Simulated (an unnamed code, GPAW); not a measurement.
# CrPbS3 (model structure): what the settings do to the optical spectrum

Aim: to see which settings the spectrum of CrPbS3 (model structure) depends on. The structure is a model built here, which may or may not match a known phase. It was built so: All O replaced by S in the Pm-3m structure of CrPbO3. The cell is first relaxed with the unnamed code.

Main program and level: GPAW 26.7.0; DFT, revPBE, plane-wave PAW (GPAW data sets), scalar-relativistic, RPA, optical limit.

### 1. Starting point

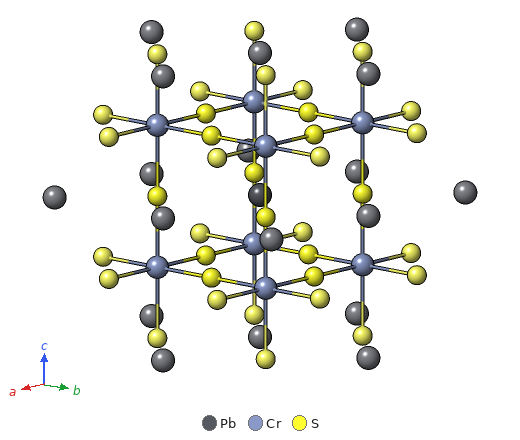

The cell as given, from a free direction (lead dark grey, chromium light blue, sulfur yellow). Some periodic images of atoms are drawn too.

### 2. Relaxation

The structure was built or cut out here, so it is relaxed before any spectrum is computed.

This step: DFT, revPBE, plane-wave PAW, default files, scalar-relativistic, relaxation (unnamed code).

Contents of input.yaml:

```yaml
crystal:
  lattice:
    - [4.77102409, 0.0, 0.0]
    - [0.0, 4.77102409, 0.0]
    - [0.0, 0.0, 4.77102409]
  atoms:
    - { symbol: Pb, position: [0.5, 0.5, 0.5] }
    - { symbol: Cr, position: [0.0, 0.0, 0.0], spin: 3.0 }
    - { symbol: S, position: [0.5, 0.0, 0.0] }
    - { symbol: S, position: [0.0, 0.5, 0.0] }
    - { symbol: S, position: [0.0, 0.0, 0.5] }
magnetization:
  spin_polarized: true
kpoints:
  mp_grid: { grid: [5, 5, 5] }
scf:
  occupations: { method: fermi_dirac, width: 0.05 }
hamiltonian:
  xc: revpbe
output:
  forces: true
  stress: true
relax:
  f_tol: 0.02
  max_steps: 50
  cell: {}
```

Command:

```
> dft run input.yaml --threads 1 --pin off --max-ram 4096MiB --backend cpu --events-out ev --progress --plain --runs-dir out
```

Numbers of over 12 decimals in the logs are rounded to 6 here.

Log:

```text
Engine: dft, aarch64-unknown-linux-gnu
Pseudopotentials: kind: paw
Pseudopotential: Pb, paw, valence charge 14, recommended cutoff 420 eV (normal), Pb.paw
Pseudopotential: Cr, paw, valence charge 14, recommended cutoff 420 eV (normal), Cr.paw
Pseudopotential: S, paw, valence charge 6, recommended cutoff 420 eV (normal), S.paw
Functional definition: revPBE
[...]
cell:  # Å, volume = 105.5534 Å³
    - [4.725968, 0, 0]
    - [0, 4.725968, 0]
    - [0, 0, 4.725968]
  atoms:
    - { symbol: Pb, position: [0.5, 0.5, 0.5] }
    - { symbol: Cr, position: [0, 0, 0] }
    - { symbol: S, position: [0.5, 0, 0] }
    - { symbol: S, position: [0, 0.5, 0] }
    - { symbol: S, position: [0, 0, 0.5] }
[key lines of the parts left out:]
SCF converged after 9 iterations
Magnetization: 2.8048 μB (24.4024 up, 21.5976 down)
Free energy (F): -18013.044748 eV
Fermi energy:    8.310760 eV
P = ⅓ Tr σ = 0.0200 GPa (0.200 kbar)
```

Elapsed: 20 s, on 1 thread of Arm Neoverse V1, shared host; peak memory 0.4 GiB.

Relaxation path:

| step | energy less that of the first step (eV) | largest force component (eV/Å) | pressure (GPa) | volume (Å³) |
| --- | --- | --- | --- | --- |
| 1 | 0.0000 | 0.0000 | -1.72 | 108.60 |
| 2 | -0.0160 | 0.0000 | -0.42 | 106.29 |
| 3 | -0.0170 | 0.0000 | 0.02 | 105.55 |
| 4* | -0.0166 | 0.0000 | 0.02 | 105.55 |

Relaxation steps marked * repeat the geometry before them on a plane-wave basis chosen anew for their cell, so energy and pressure can jump there.

Forces are held to the 48 operations that the run works with; a distortion that breaks them can't arise in this run.

| conventional cell, symmetrised | before | after | change |
| --- | --- | --- | --- |
| a (Å) | 4.771 | 4.726 | -0.9 % |
| b (Å) | 4.771 | 4.726 | -0.9 % |
| c (Å) | 4.771 | 4.726 | -0.9 % |
| volume (Å³/atom) | 21.72 | 21.11 | -2.8 % |

The relaxed structure:

```xyz
5
Lattice="4.7260 0.0000 0.0000 0.0000 4.7260 0.0000 0.0000 0.0000 4.7260" Properties=species:S:1:pos:R:3 pbc="T T T"
Pb    2.3630    2.3630    2.3630
Cr    0.0000    0.0000    0.0000
S     2.3630    0.0000    0.0000
S     0.0000    2.3630    0.0000
S     0.0000    0.0000    2.3630
```

The relaxation ends with a pressure of 0.02 GPa.

### 3. Ground state

First the ground state: is it a metal or has it a gap?

This step: DFT, revPBE, plane-wave PAW (GPAW data sets), scalar-relativistic, ground state (GPAW 26.7.0).

Contents of gs.py:

```python
from ase import Atoms
from ase.dft.bandgap import bandgap
from gpaw import GPAW, PW, FermiDirac

atoms = Atoms(['Pb', 'Cr', 'S', 'S', 'S'],
              cell=[[4.725967893200, 0.000000000000, 0.000000000000],
                    [0.000000000000, 4.725967893200, 0.000000000000],
                    [0.000000000000, 0.000000000000, 4.725967893200]],
              scaled_positions=[[0.500000000000, 0.500000000000, 0.500000000000],
                                [0.000000000000, 1.000000000000, 0.000000000000],
                                [0.500000000000, 1.000000000000, 0.000000000000],
                                [0.000000000000, 0.500000000000, 1.000000000000],
                                [0.000000000000, 0.000000000000, 0.500000000000]],
              pbc=[True, True, True])
atoms.set_initial_magnetic_moments([0.0, 3.0, 0.0, 0.0, 0.0])
atoms.calc = GPAW(mode=PW(500), xc='revPBE', kpts={'size': (5, 5, 5), 'gamma': True},
                  occupations=FermiDirac(0.05), maxiter=150, txt='gs.txt')
print('energy (eV)', atoms.get_potential_energy())
print('Fermi level (eV)', atoms.calc.get_fermi_level())
print('valence electrons', atoms.calc.get_number_of_electrons())
print('gap (eV)', bandgap(atoms.calc, output=None)[0])
print('direct gap (eV)', bandgap(atoms.calc, direct=True, output=None)[0])
print('moments', atoms.get_magnetic_moments().round(3).tolist())
atoms.calc.write('gs.gpw')
```

Command:

```
> OMP_NUM_THREADS=1 python gs.py
```

Log:

```text
__  _  _
 | _ |_)|_||  |
 |__||  | ||/\| - 26.7.0

Versions:
  Python: 3.12.14
  ASE:    3.29.0
  Numpy:  2.5.5
  Scipy:  1.18.1
  Libxc:  7.0.0

Input parameters:
  mode=PW(ecut=500.0),
  kpts=MonkhorstPack(size=(5, 5, 5), gamma=True),
  maxiter=150,
  occupations=Occupations(name='fermi-dirac', width=0.05, fixmagmom=False),
  xc=XC(name='revPBE')

Diagonalizing LCAO Hamiltonian
Converting LCAO to pw mode
[...]
|         14 |         4.328 |     1.000 |         4.942 |     1.000 |
[...]
|         27 |        11.721 |     0.000 |        11.840 |     0.000 |
|         28 |        13.404 |     0.000 |        11.840 |     0.000 |

No gap
No difference between direct/indirect transitions

--- standard output ---
energy (eV) -25.007912
Fermi level (eV) 6.037517
valence electrons 38.0
gap (eV) 0.0
direct gap (eV) 0.0
moments [0.022, 2.503, -0.015, -0.015, -0.015]
[key lines of the parts left out:]
Converged in 15 steps
Free energy:     -25.034130
dipole moment: (-41.856667, -41.856667, -41.856667)  # |e|*Ang
```

This step gave:

* energy: -25.01 eV
* Fermi energy: 6.038 eV
* electrons: 38
* site moments: 0.022, 2.503, -0.015, -0.015, -0.015 μB

There are states at the Fermi level within the smearing, so the occupations stay smeared and the carriers get a Drude term.

### 4. Bands for the response

The response needs many more empty bands than the density does.

This step: DFT, revPBE, plane-wave PAW (GPAW data sets), scalar-relativistic, bands at fixed density (GPAW 26.7.0).

Contents of nscf.py:

```python
from ase.dft.bandgap import bandgap
from gpaw import GPAW, FermiDirac

calc = GPAW('gs.gpw').fixed_density(kpts={'size': (8, 8, 8), 'gamma': True}, nbands=60, convergence={'bands': 54},
                                    occupations=FermiDirac(0.05), txt='nscf.txt')
print('gap (eV)', bandgap(calc, output=None)[0])
print('direct gap (eV)', bandgap(calc, direct=True, output=None)[0])
print('top band over the Fermi level (eV)', min(calc.get_eigenvalues(kpt=k)[53] for k in range(len(calc.get_ibz_k_points()))) - calc.get_fermi_level())
calc.write('full.gpw', mode='all')
```

Command:

```
> OMP_NUM_THREADS=1 python nscf.py
```

Log:

```text
Diagonalizing LCAO Hamiltonian
Converting LCAO to pw mode
convergence criteria:
- Maximum integral of absolute [eigenst]ate change: 4e-08 eV^2 / valence electron
maximum number of iterations: 150

SCF iterations
|iter     |      energy | eigst |  dens |  magmom |
|iter:   1||             | +3.30 |       |  +2.8205|
|iter:   2||             | +2.12 |       |  +2.8205|
|iter:   3||             | +1.43 |       |  +2.8205|
[...]
|iter:  25||             | -7.21 |       |  +2.8205|
|iter:  26||             | -7.23 |       |  +2.8205|
|iter:  27||             | -7.41c|       |  +2.8205|
SCF steps: 27
  __  _  _
 | _ |_)|_||  |
 |__||  | ||/\| - 26.7.0

Versions:
  Python: 3.12.14
  ASE:    3.29.0
  Numpy:  2.5.5
  Scipy:  1.18.1
  Libxc:  7.0.0

Input parameters:
  mode=PW(ecut=500.0),
  convergence={'bands': 54},
  gpts=array([25, 25, 25]),
  kpts=MonkhorstPack(size=(8, 8, 8), gamma=True),
  maxiter=150,
  nbands=60,
  occupations=Occupations(name='fermi-dirac', width=0.05, fixmagmom=False),
  parallel={},
  xc=XC(name='revPBE')

--- standard output ---
gap (eV) 0.0
direct gap (eV) 0.0
top band over the Fermi level (eV) 18.423381
```

### 5. Dielectric function, RPA

Transitions between filled and empty bands, summed over the zone, give the optical response, so mesh, band count and broadening shape it.

The induced potential is part of this response.

This step: DFT, revPBE, plane-wave PAW (GPAW data sets), scalar-relativistic, RPA, optical limit (GPAW 26.7.0).

Contents of df.py:

```python
from gpaw.response.df import DielectricFunction

df = DielectricFunction('full.gpw', frequencies={'type': 'nonlinear', 'domega0': 0.03, 'omega2': 8},
                        ecut=50,
                        eta=0.05,
                        nbands=54,
                        rate=0.1,
                        txt='df.txt')
for direction in ['x']:
    df.get_dielectric_function(xc='RPA', direction=direction, filename=f'df_{direction}.csv')
```

Command:

```
> OMP_NUM_THREADS=1 python df.py
```

Log:

```text
Using integrator: PointIntegrator
NonLinearFrequencyDescriptor(from 0.000 to 37.517 eV, 426 points)
Nonperiodic BCs:  [False False False]
Using integrator: PointIntegrator
NonLinearFrequencyDescriptor(from 0.000 to 37.517 eV, 426 points)
Nonperiodic BCs:  [False False False]
Using integrator: PointIntegrator

Calculating chi0 body with:
    Ground state adapter containing:
    Number of spins: 2
    Number of kpoints: 512
    Number of irreducible kpoints: 35
    Number of completely occupied states: 15
    Number of partially occupied states: 23

[...]
Integral kind: spectral function wings

Calculating drude chi0 with:
    Number of frequency points:426
    Plasma frequency decay rate: 0.1 eV

    Ground state adapter containing:
    Number of spins: 2
    Number of kpoints: 512
    Number of irreducible kpoints: 35
    Number of completely occupied states: 15
    Number of partially occupied states: 23

Symmetries of q_c:
    Direct symmetries (Uq -> q): 48
    Indirect symmetries (TUq -> q): 0
In total 48 allowed symmetries.

35 groups of equivalent kpoints. 93.1640625% reduction.

Integral kind: intraband
Plasma frequency:
[[2.99-0.j 0.  -0.j 0.  +0.j]
 [0.  +0.j 2.99-0.j 0.  +0.j]
 [0.  +0.j 0.  +0.j 2.99-0.j]]
```

The Im ε, E ∥ x has structure finer than the step of the table below, so its rows give means over 1 eV, whole bins alone (the curve runs from 0.305 to 15.0 eV). Peaks (eV: height): 0.5: 67.7, 2.5: 20.0.

Sum at mesh points, not converged in k. Table of Im ε, E ∥ x by photon energy; means over each step:

| photon energy (eV) | Im ε, E ∥ x |
| --- | --- |
| 1 | 16.5 |
| 2 | 12.8 |
| 3 | 10.9 |
| 4 | 8.74 |
| 5 | 6.73 |
| 6 | 3.10 |
| 7 | 2.30 |
| 8 | 3.01 |
| 9 | 2.92 |
| 10 | 2.74 |
| 11 | 2.43 |
| 12 | 2.37 |
| 13 | 2.21 |
| 14 | 1.39 |

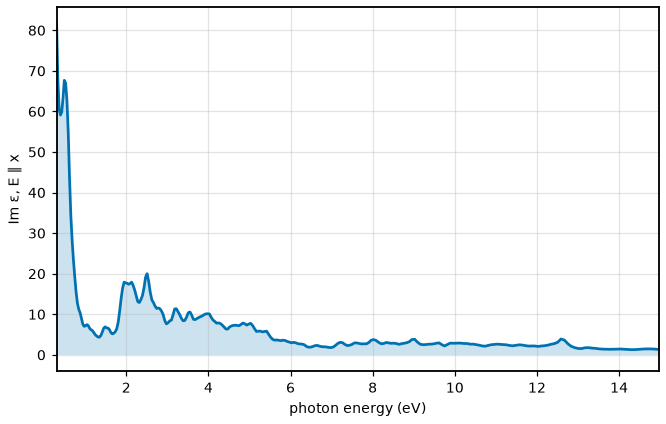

Im ε, E ∥ x, plotted against photon energy.

### 6. Tetrahedron sum

Another way to do the sum over the zone.

Edit df.py of step 5 so:

```diff
@@ -6,2 +6,3 @@
                         nbands=54,
+                        integrationmode='tetrahedron integration',
                         rate=0.1,
```

Command:

```
> OMP_NUM_THREADS=1 python df.py
```

Log:

```text
Using integrator: TetrahedronIntegrator
NonLinearFrequencyDescriptor(from 0.000 to 37.517 eV, 426 points)
Nonperiodic BCs:  [False False False]
Using integrator: TetrahedronIntegrator
NonLinearFrequencyDescriptor(from 0.000 to 37.517 eV, 426 points)
Nonperiodic BCs:  [False False False]
Using integrator: TetrahedronIntegrator

Calculating chi0 body with:
    Ground state adapter containing:
    Number of spins: 2
    Number of kpoints: 512
    Number of irreducible kpoints: 35
    Number of completely occupied states: 15
    Number of partially occupied states: 23

[...]
In total 48 allowed symmetries.

35 groups of equivalent kpoints. 93.1640625% reduction.

Calculating drude chi0 with:
    Number of frequency points:426
    Plasma frequency decay rate: 0.1 eV

    Ground state adapter containing:
    Number of spins: 2
    Number of kpoints: 512
    Number of irreducible kpoints: 35
    Number of completely occupied states: 15
    Number of partially occupied states: 23

Symmetries of q_c:
    Direct symmetries (Uq -> q): 48
    Indirect symmetries (TUq -> q): 0
In total 48 allowed symmetries.

35 groups of equivalent kpoints. 93.1640625% reduction.

Plasma frequency:
[[2.94+0.j 0.  +0.j 0.  +0.j]
 [0.  -0.j 2.94+0.j 0.  +0.j]
 [0.  +0.j 0.  +0.j 2.94+0.j]]
```

The tetrahedron sum gives smoother curves; where it departs from the point sum, at least one of the two isn't converged on this mesh.

The Im ε has structure finer than the step of the table below, so its rows give means over 1 eV, whole bins alone (the curve runs from 0.305 to 15.0 eV). Peaks (eV: height): base run 0.5: 67.7, 2.5: 20.0; tetrahedron sum 2.1: 17.1.

The runs together. Im ε against photon energy; means over each step:

| photon energy (eV) | base run | tetrahedron sum |
| --- | --- | --- |
| 1 | 16.5 | 21.7 |
| 2 | 12.8 | 13.5 |
| 3 | 10.9 | 11.8 |
| 4 | 8.74 | 8.45 |
| 5 | 6.73 | 6.72 |
| 6 | 3.10 | 3.28 |
| 7 | 2.30 | 2.27 |
| 8 | 3.01 | 3.14 |
| 9 | 2.92 | 2.98 |
| 10 | 2.74 | 2.83 |
| 11 | 2.43 | 2.48 |
| 12 | 2.37 | 2.40 |
| 13 | 2.21 | 2.22 |
| 14 | 1.39 | 1.43 |

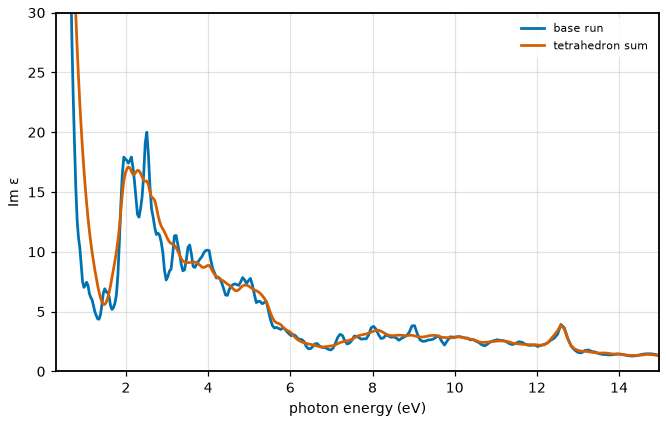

Im ε against photon energy.

### 7. Carrier damping, 0.4 eV

The Drude term's damping is changed.

Edit df.py of step 6 so:

```diff
@@ -6,4 +6,3 @@
                         nbands=54,
-                        integrationmode='tetrahedron integration',
-                        rate=0.1,
+                        rate=0.4,
                         txt='df.txt')
```

Command:

```
> OMP_NUM_THREADS=1 python df.py
```

Log:

```text
Using integrator: PointIntegrator
NonLinearFrequencyDescriptor(from 0.000 to 37.517 eV, 426 points)
Nonperiodic BCs:  [False False False]
Using integrator: PointIntegrator
NonLinearFrequencyDescriptor(from 0.000 to 37.517 eV, 426 points)
Nonperiodic BCs:  [False False False]
Using integrator: PointIntegrator

Calculating chi0 body with:
    Ground state adapter containing:
    Number of spins: 2
    Number of kpoints: 512
    Number of irreducible kpoints: 35
    Number of completely occupied states: 15
    Number of partially occupied states: 23

[...]
Integral kind: spectral function wings

Calculating drude chi0 with:
    Number of frequency points:426
    Plasma frequency decay rate: 0.4 eV

    Ground state adapter containing:
    Number of spins: 2
    Number of kpoints: 512
    Number of irreducible kpoints: 35
    Number of completely occupied states: 15
    Number of partially occupied states: 23

Symmetries of q_c:
    Direct symmetries (Uq -> q): 48
    Indirect symmetries (TUq -> q): 0
In total 48 allowed symmetries.

35 groups of equivalent kpoints. 93.1640625% reduction.

Integral kind: intraband
Plasma frequency:
[[2.99-0.j 0.  -0.j 0.  +0.j]
 [0.  +0.j 2.99-0.j 0.  +0.j]
 [0.  +0.j 0.  +0.j 2.99-0.j]]
```

[end of part 1 of 2]

[Machine, clock and banner lines and Python warnings are left out of the logs.]

[Logs are printed without paths, hosts, clocks, repeated set-up lines and the standing remarks that a program may print on its own settings, such as how far it seeks lower states.]

[Hosts, paths, dates, database ids (printed as entryN), source tags and the programs' standing remarks are cut or masked in the printed files.]
